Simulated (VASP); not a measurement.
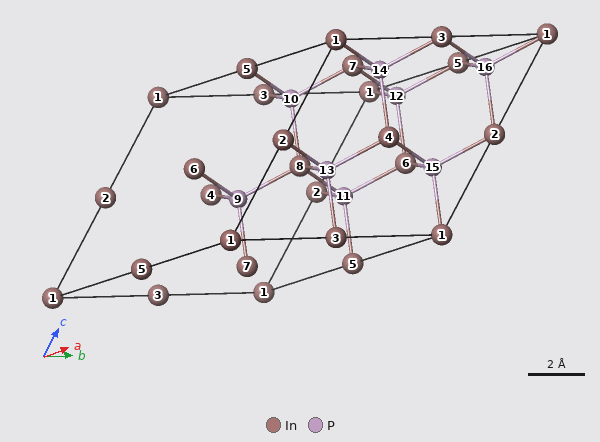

Fig. 1: The structure as given in the input (ball-and-stick view of the cell of the calculation, seen at an oblique angle; atoms are numbered from 1 in the order of the input). Near neighbours in the crystal (not all of them lie inside the picture): In has 4 P at 2.54 Å; P has 4 In at 2.54 Å.

## Single-point calculation of InP

- system: InP (F-43m, 16 atoms in the cell)
- method: Kohn-Sham DFT of a periodic cell, LDA, VASP PAW LDA potentials, recommended, no spin polarisation (VASP 6.6.1)

The structure derives from an entry of the Crystallography Open Database. It belongs to a series of runs on one base structure; here: grid = ENCUT=400 dk=1.6 cell=2x2x2 ISMEAR=0 SIGMA=0.05 LREAL=Auto EDIFF=1e-06.

**INCAR**
```
SYSTEM = InP
PREC = Accurate
ENCUT = 400
EDIFF = 1E-6
ISMEAR = 0
SIGMA = 0.05
LREAL = Auto
LASPH = .TRUE.
NELM = 120
ALGO = Fast
ISIF = 2
LWAVE = .FALSE.
LCHARG = .FALSE.
NBANDS = 80
```

**KPOINTS**
```
regular mesh
0
G
  1 1 1
  0 0 0
```

**POSCAR**
```
InP
1.0
    0.0000000000      5.8610000000      5.8610000000
    5.8610000000      0.0000000000      5.8610000000
    5.8610000000      5.8610000000      0.0000000000
In P
8 8
Direct
    0.0000000000      0.0000000000      0.0000000000
    0.0000000000      0.0000000000      0.5000000000
    0.0000000000      0.5000000000      0.0000000000
    0.0000000000      0.5000000000      0.5000000000
    0.5000000000      0.0000000000      0.0000000000
    0.5000000000      0.0000000000      0.5000000000
    0.5000000000      0.5000000000      0.0000000000
    0.5000000000      0.5000000000      0.5000000000
    0.3750000000      0.3750000000      0.3750000000
    0.3750000000      0.3750000000      0.8750000000
    0.3750000000      0.8750000000      0.3750000000
    0.3750000000      0.8750000000      0.8750000000
    0.8750000000      0.3750000000      0.3750000000
    0.8750000000      0.3750000000      0.8750000000
    0.8750000000      0.8750000000      0.3750000000
    0.8750000000      0.8750000000      0.8750000000
```

Command:
```bash
cat potpaw_LDA.64/In_d/POTCAR potpaw_LDA.64/P/POTCAR > POTCAR
mpirun -np 1 vasp_std > vasp.out
```

**OSZICAR**
```
N       E                     dE             d eps       ncg     rms          rms(c)
DAV:   1     0.148362953644E+04    0.14836E+04   -0.54531E+04   160   0.176E+03
DAV:   2     0.176716741740E+03   -0.13069E+04   -0.12868E+04   160   0.509E+02
DAV:   3    -0.464398953211E+02   -0.22316E+03   -0.21058E+03   184   0.222E+02
DAV:   4    -0.676939626387E+02   -0.21254E+02   -0.20644E+02   200   0.618E+01
DAV:   5    -0.686016515124E+02   -0.90769E+00   -0.89775E+00   224   0.115E+01    0.187E+01
RMM:   6    -0.624835030984E+02    0.61181E+01   -0.13471E+01   173   0.125E+01    0.105E+01
RMM:   7    -0.621558620778E+02    0.32764E+00   -0.12525E+01   189   0.725E+00    0.475E+00
RMM:   8    -0.619751590174E+02    0.18070E+00   -0.15188E+00   191   0.735E+00    0.198E+00
RMM:   9    -0.619812598096E+02   -0.61008E-02   -0.31245E-01   198   0.315E+00    0.885E-01
RMM:  10    -0.619940347534E+02   -0.12775E-01   -0.15197E-01   250   0.139E+00    0.116E+00
RMM:  11    -0.619965412976E+02   -0.25065E-02   -0.21452E-02   253   0.507E-01    0.236E+00
RMM:  12    -0.619952663093E+02    0.12750E-02   -0.10306E-02   184   0.289E-01    0.417E-01
RMM:  13    -0.619952995921E+02   -0.33283E-04   -0.26562E-03   212   0.253E-01    0.247E-01
RMM:  14    -0.619954289056E+02   -0.12931E-03   -0.12882E-03   250   0.110E-01    0.313E-01
RMM:  15    -0.619953887240E+02    0.40182E-04   -0.23433E-04   223   0.739E-02    0.298E-01
RMM:  16    -0.619953865157E+02    0.22083E-05   -0.12803E-04   228   0.428E-02    0.265E-01
RMM:  17    -0.619953910117E+02   -0.44960E-05   -0.62231E-05   213   0.239E-02    0.245E-01
RMM:  18    -0.619953916525E+02   -0.64084E-06   -0.25441E-05   165   0.131E-02    0.225E-01
RMM:  19    -0.619953917133E+02   -0.60769E-07   -0.15863E-05   146   0.132E-02    0.172E-01
RMM:  20    -0.619953942012E+02   -0.24880E-05   -0.13155E-05   160   0.123E-02    0.145E-01
RMM:  21    -0.619953938323E+02    0.36887E-06   -0.35535E-06   110   0.663E-03
   1 F= -.61995394E+02 E0= -.61995394E+02  d E =-.411822E-06
```

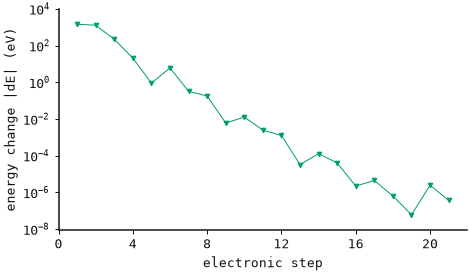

Fig. 2: Convergence of the self-consistent field: energy change |dE| against the electronic step. It takes 21 electronic steps. The density is held fixed in the first few steps, and dE rises again when its update begins.

**Parts of OUTCAR**
```
SYSTEM = InP
   PREC = Accurate
   ENCUT = 400
   EDIFF = 1E-6
   ISMEAR = 0
   LREAL = Auto
   LASPH = .TRUE.
   NELM = 120
   ISIF = 2

 Found      1 irreducible k-points:

 Following reciprocal coordinates:
            Coordinates               Weight
  0.000000  0.000000  0.000000      1.000000
   k-points           NKPTS =      1   k-points in BZ     NKDIM =      1   number of bands    NBANDS=     80
   number of dos      NEDOS =    301   number of ions     NIONS =     16
   total plane-waves  NPLWV = 157464
   dimension x,y,z NGX =    54 NGY =   54 NGZ =   54
   dimension x,y,z NGXF=   108 NGYF=  108 NGZF=  108
   ions per type =               8   8
   NGX,Y,Z   is equivalent  to a cutoff of  10.83, 10.83, 10.83 a.u.
   NGXF,Y,Z  is equivalent  to a cutoff of  21.66, 21.66, 21.66 a.u.
 SYSTEM =  InP
   PREC   = accura    normal or accurate (medium, high low for compatibility)
   ISTART =      0    job   : 0-new  1-cont  2-samecut
   ICHARG =      2    charge: 1-file 2-atom 10-const
   ISPIN  =      1    spin polarized calculation?
   LNONCOLLINEAR =      F non collinear calculations
   LSORBIT =      F    spin-orbit coupling
   LASPH  =      T    aspherical Exc in radial PAW
   ENCUT  =  400.0 eV  29.40 Ry    5.42 a.u.  13.52 13.52 13.52*2*pi/ulx,y,z
   NELM   =    120;   NELMIN=  2; NELMDL= -5     # of ELM steps
   EDIFF  = 0.1E-05   stopping-criterion for ELM
   LREAL  =      T    real-space projection
   EDIFFG = 0.1E-04   stopping-criterion for IOM
   NSW    =      0    number of steps for IOM
   IBRION =     -1    ionic relax: 0-MD 1-quasi-New 2-CG
   NFREE  =      0    steps in history (QN), initial steepest desc. (CG)
   ISIF   =      2    stress and relaxation
   ISYM   =      2    0-nonsym 1-usesym 2-fastsym
   POTIM  = 0.5000    time-step for ionic-motion
   TEBEG  =    0.0;   TEEND  =   0.0 temperature during run
   PSTRESS=    0.0 pullay stress
   NELECT =     144.0000    total number of electrons
   NUPDOWN=      -1.0000    fix difference up-down
   EMIN   =  10.00;   EMAX   =-10.00  energy-range for DOS
   EFERMI =   0.00;   METHOD = LEGACY
   ISMEAR =     0;   SIGMA  =   0.05  broadening in eV -4-tet -1-fermi 0-gaus
   EFERMI_NEDOS =   21; number of points for ismear=-14 and -15
   IALGO  =     68    algorithm
   IMIX   =      4    mixing-type and parameters
     AMIX     =   0.40;   BMIX     =  1.00
     AMIX_MAG =   1.60;   BMIX_MAG =  1.00
  volume/ion in A,a.u.               =      25.17       169.83
  Fermi-wavevector in a.u.,A,eV,Ry     =   1.162021  2.195901 18.371846  1.350293
  Thomas-Fermi vector in A             =   2.298587
   LORBIT       =      0    0 simple, 1 ext, 2 COOP (PROOUT), +10 PAW based schemes
   GGA     = CA    functional components
   LHFCALC =     F    Hartree Fock is set to
   AEXX    =    0.0000 exact exchange contribution
   IVDW    =     0    specifies the selected vdW correction
   LEPSILON=     F    determine dielectric tensor
   LRPA    =     F    only Hartree local field effects (RPA)
 non-spin polarized calculation
 RMM-DIIS sequential band-by-band and
 Gauss-broadening in eV      SIGMA  =   0.05
  energy-cutoff  :      400.00
  volume of cell :      402.67
 maximum number of plane-waves:      7391
 NGX is ok and might be reduce to    54
   NGX = 27   NGY = 27   NGZ = 27

 number of electron     144.0000104 magnetization

 Free energy of the ion-electron system (eV)
  ---------------------------------------------------
  ext. energy  EPLUGINS =         0.00000000
  ---------------------------------------------------
  free energy    TOTEN  =       -61.99539383 eV

  energy without entropy =      -61.99539342  energy(sigma->0) =      -61.99539363

 E-fermi :   5.5746     XC(G=0):  -9.5118     alpha+bet :-11.0545

 val. band max:        5.3949763828   @ k =   0.0000   0.0000   0.0000
 cond. band min:       5.7467084396   @ k =   0.0000   0.0000   0.0000
 fundamental gap:      0.3517320568
 Fermi energy:         5.5746047168

 k-point     1 :       0.0000    0.0000    0.0000
  band No.  band energies     occupation
      1      -9.3810      2.00000
      2      -9.3810      2.00000
      3      -9.3810      2.00000
      4      -9.3183      2.00000
      5      -9.3183      2.00000
      6      -9.3183      2.00000
      7      -9.3183      2.00000
      8      -9.2223      2.00000
      9      -9.2223      2.00000
     10      -9.2223      2.00000
     11      -9.1863      2.00000
     12      -9.1863      2.00000
     13      -9.1863      2.00000
     14      -9.1863      2.00000
     15      -9.1863      2.00000
     16      -9.1863      2.00000
     17      -9.1863      2.00000
     18      -9.1863      2.00000
     19      -9.1383      2.00000
     20      -9.1383      2.00000
     21      -9.1383      2.00000
     22      -9.1202      2.00000
     23      -9.1202      2.00000
     24      -9.1202      2.00000
     25      -9.1202      2.00000
     26      -9.1202      2.00000
     27      -9.1202      2.00000
     28      -9.0873      2.00000
     29      -9.0873      2.00000
     30      -9.0721      2.00000
     31      -9.0721      2.00000
     32      -9.0721      2.00000
     33      -9.0721      2.00000
     34      -9.0721      2.00000
     35      -9.0721      2.00000
     36      -9.0721      2.00000
     37      -9.0721      2.00000
     38      -9.0523      2.00000
     39      -9.0523      2.00000
     40      -9.0523      2.00000
     41      -6.2199      2.00000
     42      -4.4204      2.00000
     43      -4.4204      2.00000
     44      -4.4204      2.00000
     45      -4.4204      2.00000
     46      -3.7035      2.00000
     47      -3.7035      2.00000
     48      -3.7035      2.00000
     49      -0.7045      2.00000
     50      -0.7045      2.00000
     51      -0.7045      2.00000
     52      -0.6530      2.00000
     53      -0.6530      2.00000
     54      -0.6530      2.00000
     55      -0.6530      2.00000
     56       2.9221      2.00000
     57       2.9221      2.00000
     58       2.9221      2.00000
     59       2.9221      2.00000
     60       2.9221      2.00000
     61       2.9221      2.00000
     62       4.3491      2.00000
     63       4.3491      2.00000
     64       4.3491      2.00000
     65       4.3491      2.00000
     66       4.3491      2.00000
     67       4.3491      2.00000
     68       4.3491      2.00000
     69       4.3491      2.00000
     70       5.3950      2.00000
     71       5.3950      2.00000
     72       5.3950      2.00000
     73       5.7467      0.00000
     74       6.4964      0.00000
     75       6.4964      0.00000
     76       6.4965      0.00000
     77       6.4966      0.00000
     78       6.6713      0.00000
     79       6.6713      0.00000
     80       6.6713      0.00000

------------------------ aborting loop because EDIFF is reached ----------------------------------------

  FORCE on cell =-STRESS in cart. coord.  units (eV):
  Direction    XX          YY          ZZ          XY          YZ          ZX
  --------------------------------------------------------------------------------------
  -------------------------------------------------------------------------------------
  Total        6.9069220      6.9069220      6.9069220      0.0000000      0.0000000      0.0000000
  in kB       27.4821036     27.4821036     27.4821036      0.0000000      0.0000000      0.0000000
  external PRESSURE =      27.4821036 kB  Pullay stress =       0.0000000 kB

 VOLUME and BASIS-vectors are now :
 -----------------------------------------------------------------------------
  energy-cutoff  :      400.00
  volume of cell :      402.67
      direct lattice vectors                 reciprocal lattice vectors
     0.000000000  5.861000000  5.861000000    -0.085309674  0.085309674  0.085309674
     5.861000000  0.000000000  5.861000000     0.085309674 -0.085309674  0.085309674
     5.861000000  5.861000000  0.000000000     0.085309674  0.085309674 -0.085309674

 POSITION                                       TOTAL-FORCE (eV/Angst)
 -----------------------------------------------------------------------------------
      0.00000      0.00000      0.00000         0.000000     -0.000000      0.000000
      2.93050      2.93050      0.00000         0.000000      0.000000      0.000000
      2.93050      0.00000      2.93050         0.000000     -0.000000      0.000000
      5.86100      2.93050      2.93050         0.000000     -0.000000      0.000000
      0.00000      2.93050      2.93050         0.000000     -0.000000      0.000000
      2.93050      5.86100      2.93050         0.000000      0.000000      0.000000
      2.93050      2.93050      5.86100         0.000000     -0.000000      0.000000
      5.86100      5.86100      5.86100         0.000000     -0.000000      0.000000
      4.39575      4.39575      4.39575        -0.000000     -0.000000     -0.000000
      7.32625      7.32625      4.39575        -0.000000      0.000000     -0.000000
      7.32625      4.39575      7.32625        -0.000000      0.000000     -0.000000
     10.25675      7.32625      7.32625        -0.000000      0.000000     -0.000000
      4.39575      7.32625      7.32625         0.000000     -0.000000      0.000000
      7.32625     10.25675      7.32625        -0.000000      0.000000     -0.000000
      7.32625      7.32625     10.25675        -0.000000     -0.000000     -0.000000
     10.25675     10.25675     10.25675        -0.000000      0.000000     -0.000000
 -----------------------------------------------------------------------------------
    total drift:                                0.000007      0.000007      0.000008

  FREE ENERGIE OF THE ION-ELECTRON SYSTEM (eV)
  ---------------------------------------------------
  free  energy   TOTEN  =       -61.9953938323 eV

  energy  without entropy=      -61.9953934205  energy(sigma->0) =      -61.99539363
```

**CONTCAR**
```
InP
   1.00000000000000
     0.0000000000000000    5.8609999999999998    5.8609999999999998
     5.8609999999999998    0.0000000000000000    5.8609999999999998
     5.8609999999999998    5.8609999999999998    0.0000000000000000
  In              P
     8     8
Direct
     0.0000000000000000    0.0000000000000000    0.0000000000000000
     0.0000000000000000    0.0000000000000000    0.5000000000000000
     0.0000000000000000    0.5000000000000000    0.0000000000000000
     0.0000000000000000    0.5000000000000000    0.5000000000000000
     0.5000000000000000    0.0000000000000000    0.0000000000000000
     0.5000000000000000    0.0000000000000000    0.5000000000000000
     0.5000000000000000    0.5000000000000000    0.0000000000000000
     0.5000000000000000    0.5000000000000000    0.5000000000000000
     0.3750000000000000    0.3750000000000000    0.3750000000000000
     0.3750000000000000    0.3750000000000000    0.8750000000000000
     0.3750000000000000    0.8750000000000000    0.3750000000000000
     0.3750000000000000    0.8750000000000000    0.8750000000000000
     0.8750000000000000    0.3750000000000000    0.3750000000000000
     0.8750000000000000    0.3750000000000000    0.8750000000000000
     0.8750000000000000    0.8750000000000000    0.3750000000000000
     0.8750000000000000    0.8750000000000000    0.8750000000000000

  0.00000000E+00  0.00000000E+00  0.00000000E+00
  0.00000000E+00  0.00000000E+00  0.00000000E+00
  0.00000000E+00  0.00000000E+00  0.00000000E+00
  0.00000000E+00  0.00000000E+00  0.00000000E+00
  0.00000000E+00  0.00000000E+00  0.00000000E+00
  0.00000000E+00  0.00000000E+00  0.00000000E+00
  0.00000000E+00  0.00000000E+00  0.00000000E+00
  0.00000000E+00  0.00000000E+00  0.00000000E+00
  0.00000000E+00  0.00000000E+00  0.00000000E+00
  0.00000000E+00  0.00000000E+00  0.00000000E+00
  0.00000000E+00  0.00000000E+00  0.00000000E+00
  0.00000000E+00  0.00000000E+00  0.00000000E+00
  0.00000000E+00  0.00000000E+00  0.00000000E+00
  0.00000000E+00  0.00000000E+00  0.00000000E+00
  0.00000000E+00  0.00000000E+00  0.00000000E+00
  0.00000000E+00  0.00000000E+00  0.00000000E+00
```

**Results in brief**

- outcome: converged
- space group (tolerance 0.01 Å): F-43m (216)
- electrons treated: 144
- free energy: −61.9954 eV
- Fermi energy: 5.575 eV
- gap on the k-point mesh: 0.35 eV
- pressure: 2.75 GPa
- largest force (length of the vector): under 0.001 eV/Å
- hardware: 1 thread of Intel Xeon (Granite Rapids), 64 GiB of memory available, shared host
- wall time: 34 s
- peak memory: 0.29 GiB

**Remarks**

Settings chosen away from the usual ones: grid = ENCUT=400 dk=1.6 cell=2x2x2 ISMEAR=0 SIGMA=0.05 LREAL=Auto EDIFF=1e-06. The settings depart from the standard set-up of this series, which can bear on the numbers.
